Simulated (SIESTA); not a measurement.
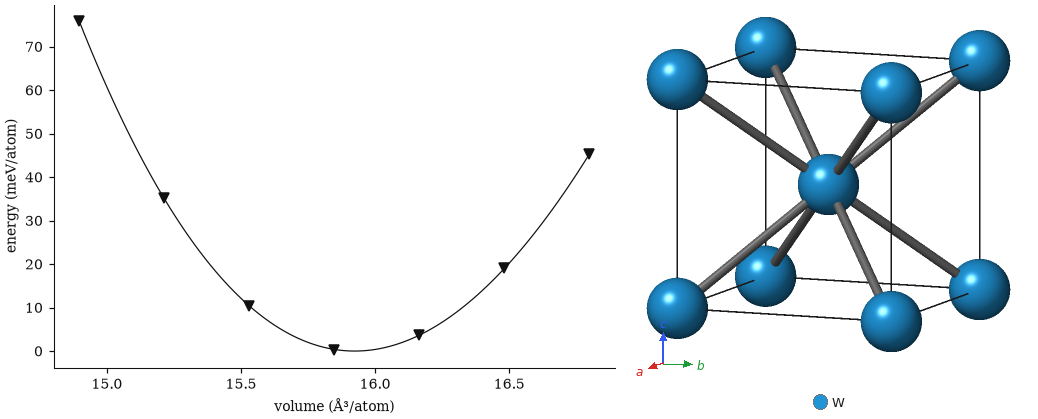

The figure shows the energy against volume for W, space group Im-3m (No. 229). The conventional cell is drawn beside the plot.

The given structure:
```
W
1.0
    -1.58234    1.58234    1.58234
     1.58234   -1.58234    1.58234
     1.58234    1.58234   -1.58234
W
1
Cartesian
  0.0000 0.0000 0.0000
```

Calculation (SIESTA 5.4.2): DFT in numerical atomic orbitals with pseudopotentials, no spin polarisation; energies at scaled volumes of the given cell, shape and fractions fixed, counted from the fit's minimum, third-order Birch-Murnaghan fit. Level: BLYP with D3(BJ).

- k mesh: 12×12×12
- occupations: Fermi–Dirac
- smearing width: 0.05 eV
- potentials: PseudoDojo 0.4 standard, converted to PSML
- program settings: basis DZP, mesh cutoff 800 Ry

### How stiff is the solid, and where is its volume at rest?

A third-order Birch–Murnaghan fit gives V0 = 15.92 Å³/atom, B0 = 329 GPa and B′ = 3.9.

Limits of the calculation: short basis over semicore shells.

Timing: the BLYP+D3(BJ) equation of state behind this needed 4.3 min (wall time) on one thread of Intel Xeon Platinum 8375C (Ice Lake). The host was shared with other jobs.
